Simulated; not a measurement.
**RbMoPClO5: exchange against the Hubbard U, a fit and a prediction**

One exchange coupling of RbMoPClO5 was computed for several values of U. Fit a simple law to all rows but one, and predict the row left out.

Method: PBEsol with U = 2 eV on Mo d; plane-wave spin-polarised DFT, collinear, default PAW files, exchange couplings from one run's states.

**1. Set-up**

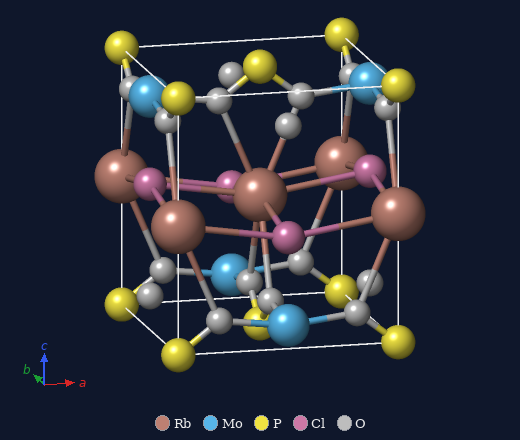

The cell as given, slightly off an axis (rubidium pink, molybdenum blue, phosphorus yellow, chlorine pink, oxygen light grey). Bonds to atoms that aren't drawn are left out. Some periodic images of atoms are drawn too.

**2. The reference run**

The input, input.yaml:

```yaml
crystal:
  lattice:
    - [6.573774, 0.0, 0.0]
    - [0.0, 6.573774, 0.0]
    - [0.0, 0.0, 7.637726]
  atoms:
    - { symbol: Rb, position: [0.0, 0.0, 0.5] }
    - { symbol: Rb, position: [0.5, 0.5, 0.5] }
    - { symbol: Mo, position: [0.5, 0.0, 0.090752], spin: 0.4 }
    - { symbol: Mo, position: [0.0, 0.5, 0.909248], spin: 0.4 }
    - { symbol: P, position: [0.5, 0.5, 0.0] }
    - { symbol: P, position: [0.0, 0.0, 0.0] }
    - { symbol: Cl, position: [0.0, 0.5, 0.567392] }
    - { symbol: Cl, position: [0.5, 0.0, 0.432608] }
    - { symbol: O, position: [0.186877, 0.0, 0.123806] }
    - { symbol: O, position: [0.5, 0.313123, 0.123806] }
    - { symbol: O, position: [0.5, 0.0, 0.867846] }
    - { symbol: O, position: [0.813123, 0.0, 0.123806] }
    - { symbol: O, position: [0.313123, 0.5, 0.876194] }
    - { symbol: O, position: [0.686877, 0.5, 0.876194] }
    - { symbol: O, position: [0.0, 0.186877, 0.876194] }
    - { symbol: O, position: [0.5, 0.686877, 0.123806] }
    - { symbol: O, position: [0.0, 0.5, 0.132154] }
    - { symbol: O, position: [0.0, 0.813123, 0.876194] }
magnetization:
  spin_polarized: true
kpoints:
  mp_grid: { grid: [6, 6, 4] }
  band_path:
    path:
      - [0.0, 0.0, 0.0]
      - [0.0, 0.5, 0.0]
      - [0.5, 0.5, 0.0]
      - [0.0, 0.0, 0.0]
      - [0.0, 0.0, 0.5]
      - [0.0, 0.5, 0.5]
      - [0.5, 0.5, 0.5]
    npoints: 11
hamiltonian:
  xc: pbesol
  hubbard:
    sites: [{ species: Mo, l: d, u_eff: 2.0, starting_ns: occupation_matrices }]
    projectors: ortho-atomic
scf:
  occupations: { method: fermi_dirac, width: 0.1 }
  lower_state_search: "off"
output:
  write_bands: true
  eigenstates:
    nscf_kmesh: { grid: [6, 6, 4] }
    top_band: c130
    exchange_couplings: { magnetic: [{ species: Mo }] }
checkpoint:
  read: ground.run
```

The run is started by

```
$ dft run input.yaml --threads 16 --pin off --max-ram 30720MiB --backend cpu --events-out ev --progress --plain --runs-dir out
```

Numbers of over 12 decimals in the logs are rounded to 6 here.

Log:

```text
[...]
k-point 0 ↑: bands = [... 61 lower, 2.5941, 2.5941, 2.8448, 4.0306, 4.4866, 5.8444, 5.8444, 5.9532, ... 15 higher]
  k-point 1 ↑: bands = [... 61 lower, 2.6056, 2.6056, 2.8446, 4.0306, 4.4857, 5.8167, 5.8167, 5.9339, ... 15 higher]
  k-point 2 ↑: bands = [... 61 lower, 2.6147, 2.6147, 2.8441, 4.0306, 4.4847, 5.7891, 5.7891, 5.9148, ... 15 higher]
  k-point 29 ↓: bands = [... 61 lower, 2.1879, 2.4575, 2.4575, 5.9846, 5.9846, 6.0192, 6.0192, 6.2378, ... 15 higher]
Occupation matrices written to <dir>
[key lines of the parts left out:]
SCF converged after 13 iterations
Magnetization: 1.9999 μB (66.0000 up, 64.0000 down)
Free energy (F): -25446.444649 eV
Fermi energy:    4.956674 eV
```

Wall time 6 min (16 threads of Arm Neoverse V1, shared host); peak memory 5.6 GiB; 1.5 h of CPU time.

The state is ferromagnetic, the couplings are taken by the formula for constrained moments, and E = −Σ J_ij e_i·e_j over ordered pairs of unit vectors. The series follows the Mo–Mo pairs at 6.57 Å that are the strongest in this run. The other runs read the same saved state with another U_eff and converge it again.

**3. The series**

| U (eV) | J (meV) | mean-field temperature (K) | largest moment (μB) | cheapest rotation on the mesh | gap |
| --- | --- | --- | --- | --- | --- |
| 0 | -1.07 | 34.1 | 0.40 | negative | open |
| 1.2 | ? | ? | ? | ? | ? |
| 2 | -0.5611 | 17.6 | 0.42 | negative | open |
| 2.8 | -0.4545 | 14.2 | 0.43 | negative | open |

The cheapest rotation is the lowest energy of a small turn of the moments; a negative one marks a state that is not the lowest by its couplings. Wanted: J at U = 1.2 eV.

**4. The fit**

As a first guess: antiferromagnetic exchange by virtual hops, direct or through an anion, goes as t²/(U + Δ) in its simplest form, with a hopping t and an offset Δ that U does not change. Then 1/|J| is a straight line in U: 1/|J| = a + b U.

| x = U | y = 1/\|J\| | x − x̄ | y − ȳ | fit |
| --- | --- | --- | --- | --- |
| 0 | 0.9346 | -1.60 | -0.704 | 0.9245 |
| 2 | 1.782 | 0.400 | 0.143 | 1.818 |
| 2.8 | 2.200 | 1.2 | 0.561 | 2.175 |

With x̄ = 1.600 and ȳ = 1.639, least squares gives b = Σ(x − x̄)(y − ȳ)/Σ(x − x̄)² = 0.4466 and a = ȳ − b x̄ = 0.9245. At x = 1.2 the line gives y = 1.460, so J = -0.685 meV.

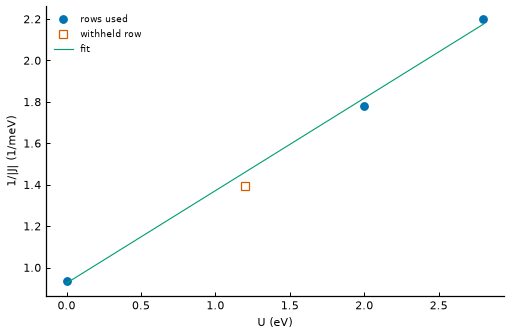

The straight-line fit, with the withheld run beside it.

**5. What came out**

```json
{
 "J predicted by the fit": "-0.685 meV",
 "J of the withheld run": "-0.716 meV",
 "mean-field temperature of the withheld run": "22.5 K",
 "largest moment of the withheld run": "0.412 μB",
 "its cheapest rotation and gap": "negative, open"
}
```

In words: The fit predicts -0.685 meV, and the withheld run gave -0.716 meV: a miss of 4.4 %. The line holds the rows used within 2 % of J. No offset Δ is read from this fit. In 4 of the 4 runs the program gave no Tyablikov temperature (state not lowest). In every row the state is not the lowest by its own couplings, so another order may lie lower. Where the cheapest rotation is negative the state is not the lowest by its own couplings, or nearly so, and the mean-field temperature can be that of another order; the fit is made on J alone.

To bear in mind: Temperatures are mean-field values for classical spins, which lie above the model's own transition. Against total energies, these couplings put the other orders at 1.2 meV («antiferro +−», self-consistent 1.1) a magnetic atom above «ferro ++» (free energies at a smearing of 0.1 eV; pairs out to 10.2 Å, the last 1 Å of which moves the sums by up to 0.0015 meV; q in fractions of the reciprocal vectors of the smallest cell). The cell is a computed entry of a database, at its computed volume; whether it is the phase that this substance takes at low temperature was not checked, so the results belong to this structure alone. Left out of this account: 9 Monte Carlo runs that failed a check (kept pairs that miss the full mean field or do not join the spins in all directions, a cold end out of equilibrium, or a doubtful anisotropy). The self-consistent state leaves out spin–orbit coupling, though moments sit on 4d or 5d atoms. The program's own search for lower states was off in the run that this rests on.

[Logs and program files are shortened in this print: banners, set-up blocks, solver, clock and traceback lines can be left out without a mark of their own.]

[Logs are printed without paths, hosts, clocks, repeated set-up lines and the standing remarks that a program may print on its own settings, such as how far it seeks lower states.]

[Hosts, paths, dates, database ids (printed as entryN), source tags and the programs' standing remarks are cut or masked in the printed files.]

[Where a cell is said to come from a database of computed structures, the database is the Materials Project.]
